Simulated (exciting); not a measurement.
# The potassium K absorption edge of KLuS₂ from the Bethe–Salpeter equation

KLuS₂, trigonal, space group R3̄m (No. 166), a = 3.949 Å and c = 21.871 Å. The absorbing K atom has six S at 3.15 Å as nearest neighbours. The potassium K edge comes from the Bethe–Salpeter equation on LDA bands in exciting, an all-electron program, with 44 empty bands on 3 × 3 × 3 k-points and a Lorentzian half width of 0.45 eV. The legend names which part of the interaction between the excited electron and the core hole is kept.

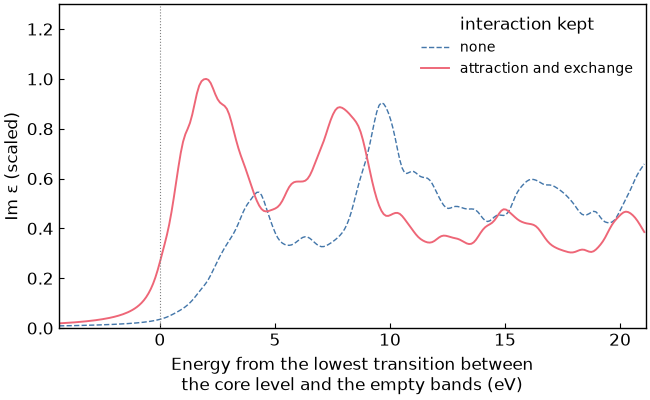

In the range drawn the curve without any interaction is highest at 9.6 eV, the one with the full interaction at 2.0 eV. Of the absorption drawn, the part below 3 eV rises from 5 to 23 %: the attraction between the electron and the hole moves weight down. The first bright line lies 0.1 eV above the plot's zero. On 27 k-points such energies aren't converged. Small wiggles at higher energy come partly from the coarse mesh. Absolute edge energies aren't given, since Kohn–Sham levels miss them by far.

Unless a measurement is named, the values are calculated.

Measured cost of this study's runs, whether or not they are used above (exciting, LDA, LAPW, KLuS2, 4 atoms, k-mesh 3×3×3), on shared hosts:

| run | empty bands | hardware | runs | wall time |
| --- | --- | --- | --- | --- |
| SCF | – | 4 MPI ranks of Arm Neoverse V2 | 2 | 36 to 38 s each |
| core-level BSE | 44 | 4 MPI ranks of Arm Neoverse V2 | 1 | 14 min |
| independent-particle core spectrum, from stored matrix elements | 44 | 4 threads of Arm Neoverse V2 | 1 | 3 s |

Each time is that of one step. Some steps read the files of earlier runs, which need not all be listed here.
